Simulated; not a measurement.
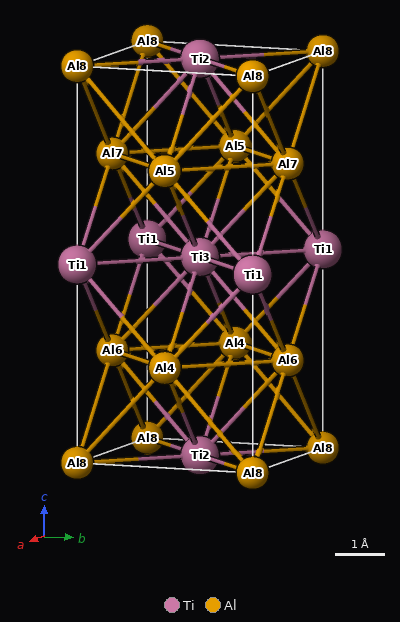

Fig. 1: The structure as given in the input (ball-and-stick view of the cell of the calculation, seen slightly off an axis; atoms are numbered from 1 in the order of the input). Near neighbours in the crystal (not all of them lie inside the picture): Ti has 8 Al at 2.81 Å and 4 Ti at 2.74 Å; Ti has 12 Al at 2.74 to 2.83 Å; Al has 6 Al at 2.74 to 2.83 Å and 6 Ti at 2.81 to 2.83 Å; Al has 8 Al at 2.83 Å and 4 Ti at 2.74 Å.

## Run report: Ti3Al5, phonon calculation

System: Ti3Al5 (P4/mmm, 8 atoms in the cell).
Method: DFT PBEsol, scalar-relativistic, plane waves, PAW, no spin polarisation.

The structure derives from a Materials Project entry. It belongs to a series of runs on one base structure; here: phonons at volume × 0.98. Figures and captions count atoms from 1; the log counts them from 0 in places.

### Input
```yaml
crystal:
  lattice:
    - [3.868438948, 0.0, 0.0]
    - [0.0, 3.868438948, 0.0]
    - [0.0, 0.0, 8.2060996417]
  atoms:
    - { symbol: Ti, position: [0.0, 0.0, 0.5] }
    - { symbol: Ti, position: [0.5, 0.5, 0.0] }
    - { symbol: Ti, position: [0.5, 0.5, 0.5] }
    - { symbol: Al, position: [0.0, 0.5, 0.251885813] }
    - { symbol: Al, position: [0.0, 0.5, 0.748114187] }
    - { symbol: Al, position: [0.5, 0.0, 0.251885813] }
    - { symbol: Al, position: [0.5, 0.0, 0.748114187] }
    - { symbol: Al, position: [0.0, 0.0, 0.0] }
basis:
  ecutwfc: 420
kpoints:
  mp_grid: { grid: [10, 10, 4] }
hamiltonian:
  xc: pbesol
scf:
  occupations: { method: fermi_dirac, width: 0.15 }
output:
  eigenvalues: true
phonons:
  method: dfpt
  eigenvectors: true
```

Launch command:
```bash
dft run input.yaml --threads 2 --pin off --max-ram 6144MiB --backend cpu --events-out ev --progress --plain --runs-dir out
```

### What the program printed
```
band count auto-derived: 36 (N_el = 51.0; filled up to band 26; 34 by the electrons, moments and atoms)
zone centre: on kpoints.mp_grid the ground state, and the responses unless they are solved on pairs of k-points, stand on 108 of the mesh's 400 k-points, reduced under 4 symmetry operations, with k and −k counted as one. Each operation leaves every solved displacement unchanged or reverses it
Engine: dft, aarch64-unknown-linux-gnu
Pseudopotentials: kind: paw
Pseudopotential: Ti, paw, valence charge 12, recommended cutoff 420 eV (normal), Ti.paw
Pseudopotential: Al, paw, valence charge 3, recommended cutoff 420 eV (normal), Al.paw
Functional definition: PBEsol
  exchange = pbesol_x
  correlation = pbesol_c
Crystal: 8 atoms, lattice volume = 122.803 Å³
Basis set: ecut = 420 eV, 2387 PW (Γ), exchange–correlation on 54×54×120 points (8 copies of the dense FFT grid, shifted against one another)
Bands: 36, of which v1, the nominal top of the filled ones, is band 26 counted from 1 (25 counted from 0)
Symmetry: 16 space group operations
k-points: 108 of 400 (irreducible under 4 space group operations, time reversal used)
Non-local potential: Ti, projectors of the file, l = 0: 3, l = 1: 2, l = 2: 3, l = 3: 1
Non-local potential: Al, projectors of the file, l = 0: 2, l = 1: 2, l = 2: 1
PAW form: soft (Blöchl's): semilocal exchange-correlation on the pseudo side does not see the compensation charge
PAW frozen core: Ti, regenerated for the run's functional, and the local potential with it (the file was generated under x = pbe(κ = 0.804, μ = 0.2195149727645171), c = pbe(β = 0.06672455060314922))
PAW frozen core: Al, regenerated for the run's functional, and the local potential with it (the file was generated under x = pbe(κ = 0.804, μ = 0.2195149727645171), c = pbe(β = 0.06672455060314922))
PAW one-centre angular grid: Ti, 590 points (default); XC on 64 Gauss nodes
PAW one-centre angular grid: Al, 110 points (default); XC on 64 Gauss nodes
Initial density: superposition of atomic densities (neutral atoms: chi_scale 0, normalization atom), corrected by the library's trained network
Initial wavefunctions: pseudopotential atomic-orbital guess
Functional: x = pbesol(κ = 0.804, μ = 0.12345679012345678), c = pbesol(β = 0.046)
SCF iter   1: F=—  HF=-10047.879597 eV  |F-HF|=—  |Δ(HF+E_count)|=         —  Δρ=1.21e-2  dr2=5.31e-1  ethr=1.77e-3  ⟨swp⟩=6.4  Hψ=17833  notcnv=0
preconditioner: auto → Kerker (q_TF=auto, 2.357 Å⁻¹)  [metal: Δε(μ)=0.002 eV  Ē_g=5.062 eV  σ=0.150 eV  W_gap=0.00  n_scr=30 (ndim 8)  ℏωp=17.4 eV  f_vac=0.000  D(μ)=4.94/eV (n_scr^D=38)]
SCF iter   2: F=—  HF=-10047.852731 eV  |F-HF|=—  |Δ(HF+E_count)|=   2.69e-2  Δρ=6.11e-3  dr2=1.49e-1  ethr=1.04e-3  ⟨swp⟩=1.3  Hψ=4798  notcnv=0
SCF iter   3: F=—  HF=-10047.842744 eV  |F-HF|=—  |Δ(HF+E_count)|=   9.99e-3  Δρ=6.05e-4  dr2=5.17e-4  ethr=2.93e-4  ⟨swp⟩=1.7  Hψ=3978  notcnv=0
SCF iter   4: F=—  HF=-10047.842701 eV  |F-HF|=—  |Δ(HF+E_count)|=   4.29e-5  Δρ=1.19e-4  dr2=3.80e-5  ethr=1.01e-6  ⟨swp⟩=2.0  Hψ=4963  notcnv=0
SCF iter   5: F=—  HF=-10047.842695 eV  |F-HF|=—  |Δ(HF+E_count)|=   6.25e-6  Δρ=2.65e-5  dr2=1.37e-6  ethr=7.45e-8  ⟨swp⟩=2.1  Hψ=4912  notcnv=0
SCF iter   6: F=—  HF=-10047.842696 eV  |F-HF|=—  |Δ(HF+E_count)|=   1.03e-6  Δρ=7.91e-6  dr2=1.04e-7  ethr=2.69e-9  ⟨swp⟩=2.1  Hψ=5598  notcnv=0
SCF iter   7: F=—  HF=-10047.842696 eV  |F-HF|=—  |Δ(HF+E_count)|=   2.33e-8  Δρ=1.42e-6  dr2=2.95e-9  ethr=2.03e-10  ⟨swp⟩=2.1  Hψ=5721  notcnv=0
SCF iter   8: F=—  HF=-10047.842696 eV  |F-HF|=—  |Δ(HF+E_count)|=  7.71e-10  Δρ=2.58e-7  dr2=1.10e-10  ethr=5.78e-12  ⟨swp⟩=2.0  Hψ=5355  notcnv=0
SCF iter   9: F=-10047.842696 eV  HF=-10047.842696 eV  |F-HF|=5.46e-12  |Δ(HF+E_count)|=  1.64e-11  Δρ=5.13e-8  dr2=3.97e-12  ethr=1.00e-12  ⟨swp⟩=5.7  Hψ=15481  notcnv=0
SCF 1 converged in 9 iterations: F = -10047.842696 eV  dr2 = 3.97e-12
  greatest PAW one-centre occupation: 0.999 electrons in one spin orbital (limit 2), on the Ti atom at site 0 (counted from 0), in its partial waves of l = 0
```

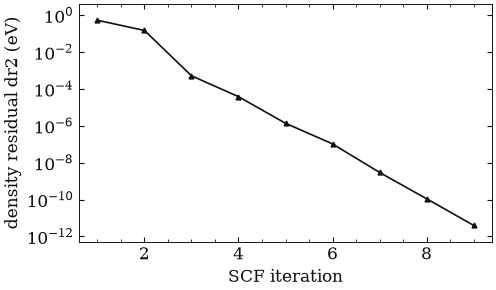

Fig. 2: Convergence of the self-consistent field: density residual dr2 against the SCF iteration. The residual falls at every step.

```
DFPT response loops at Γ: preconditioner auto → Kerker (q_TF=auto, 2.357 Å⁻¹) (partly filled bands, converged f_vac=0.000); β = 1.00, the filter's whole step (`scf.mixing.beta` (0.50) is not read by the response loops under this deck's `scf.mixing.preconditioner`; to damp them name `kerker` or `kerker_dos`, under which they read `scf.mixing.beta`, and type it under 1.00, their step now; both keys bind the ground state too); Broyden in place of MSR1
SCF converged after 9 iterations
Free energy (F): -10047.842696 eV
Harris-Foulkes:  -10047.842696 eV  (|F-HF|=5.46e-12)
Internal energy: -10047.463981 eV  (E = F + TS)
E sigma→0 (E₀):  -10047.653338 eV
Entropy (-TS):   -0.378715 eV (-47.339 meV/atom)
Fermi energy:    10.858378 eV
--- Per-component energies (eV) ---
  E_band       = -458.411609
  E_kinetic    = 943.594816
  E_local      = -3644.249846  (includes V_loc(G=0)·N_el)
  E_nonlocal   = 83.733176
  E_hartree    = 1604.465990
  E_xc         = -492.013810
  E_vxc        = -516.679177  (∫ρ·V_xc dr)
  E_paw        = -5344.413548  (= ΣΔE_a)
  E_vpaw       = -533.742956  (= ΣTr[D̂ρ^β])
  E_aug_tail   = 0.000341  (compensation charges beyond the density's cutoff)
  E_ewald      = -3199.094948
  E_core_change = 0.513848  (= ΣΔE_core)
  E_smearing   = -0.378715  (= −TS)
  E_closure    = -0.000000  (closes the sum)
  Σ components = -10047.842696   (vs F -10047.842696, Δ=0.00e0)
--- Band table (eV; the first three rows and the last of 108) ---
  k-point 0: bands = ["-45.5304", "-45.4242", "-45.0856", "-21.9622", "-21.9412", "-21.9412", "-21.9343", "-21.9200", "-21.9200", "-21.5572", "-21.3186", "-21.3186", "0.8424", "2.5700", "4.2576", "7.7255", "8.4636", "8.8016", "8.8016", "8.8659", "9.2735", "9.8622", "9.8622", "9.9855", "10.6316", "11.0144", "11.0144", "11.5303", "11.8876", "13.0190", "13.0365", "13.1130", "13.1130", "13.5828", "13.5828", "14.5340"]
  k-point 1: bands = ["-45.5304", "-45.4242", "-45.0856", "-21.9612", "-21.9412", "-21.9412", "-21.9353", "-21.9200", "-21.9200", "-21.5572", "-21.3186", "-21.3186", "0.9552", "2.1806", "4.8682", "7.5230", "7.7564", "8.7967", "8.8333", "8.8333", "9.7420", "9.7420", "9.9002", "9.9869", "10.7792", "11.2289", "11.2289", "11.5270", "11.5435", "13.0544", "13.0544", "13.1540", "13.2157", "13.2157", "13.3270", "14.5336"]
  k-point 2: bands = ["-45.5304", "-45.4243", "-45.0856", "-21.9601", "-21.9412", "-21.9412", "-21.9364", "-21.9201", "-21.9201", "-21.5572", "-21.3186", "-21.3186", "1.1325", "1.8113", "5.7623", "6.5006", "7.7908", "8.7257", "8.8702", "8.8702", "9.6343", "9.6343", "9.9882", "10.3952", "10.7715", "11.2216", "11.4735", "11.4735", "11.5237", "12.7655", "12.7655", "13.1283", "13.1283", "13.3151", "14.0974", "14.1412"]
  k-point 107: bands = ["-45.5282", "-45.4001", "-45.1062", "-22.0102", "-22.0102", "-21.9631", "-21.9631", "-21.9387", "-21.9314", "-21.5695", "-21.2661", "-21.2661", "4.8063", "5.5550", "5.5550", "6.2633", "6.2633", "6.2684", "6.6752", "6.8224", "8.3695", "8.3695", "9.7723", "9.7723", "9.8076", "10.0350", "10.3469", "12.1987", "12.2780", "12.5165", "12.6989", "12.8877", "13.1407", "13.2855", "13.5890", "13.5890"]
--- Phonons (Γ-DFPT): 11 representative perturbations + reference, on 108 of 400 k-points (Σ response iterations 34) ---
  k mesh reduced under 4 symmetry operations, with k and −k counted as one. Each operation leaves every solved displacement unchanged or reverses it
  ASR residual: 5.640e-3 → 0.000e0 eV/Å²; symmetrization residual: 7.504e-6 eV/Å²
  ASR residual per site (eV/Å²): 2.27e-3 5.64e-3 2.80e-3 7.81e-5 7.81e-5 7.81e-5 7.81e-5 8.46e-5
  Γ frequencies (cm⁻¹): 0.00 0.00 0.00 141.84 180.08 180.08 203.13 203.13 233.56 260.15 260.15 286.38 290.38 292.18 298.05 298.05 298.30 321.59 321.59 334.49 336.03 336.03 350.31 350.31
  non-analytic LO–TO correction: not included (Born effective charges unavailable; polar crystals: no LO–TO splitting at Γ)
```

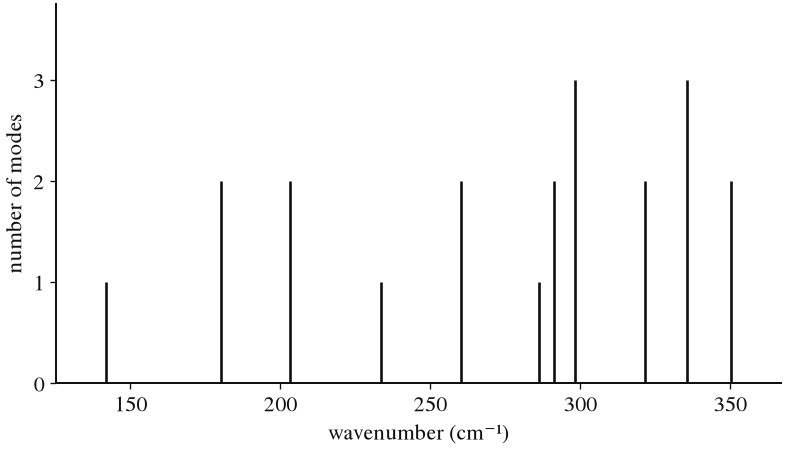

Fig. 3: Optical phonons at the zone centre (no LO–TO term); neighbouring modes closer than 3 cm⁻¹ are counted in one stick. 21 modes from 142 to 350 cm⁻¹, none imaginary.

### Key numbers

- outcome: converged
- space group (tolerance 0.01 Å): P4/mmm (123)
- electrons treated: 51
- free energy: −10047.8427 eV
- Fermi energy: 10.858 eV
- gap on the k-point mesh: none (metallic)
- hardware: 2 threads of Arm Neoverse V2, 24 GiB of memory available, shared host
- wall time: 3.9 min (CPU time 7.7 min)
- peak memory: 1.8 GiB

### Remarks

Results for this metal are sensitive to the k-point mesh.
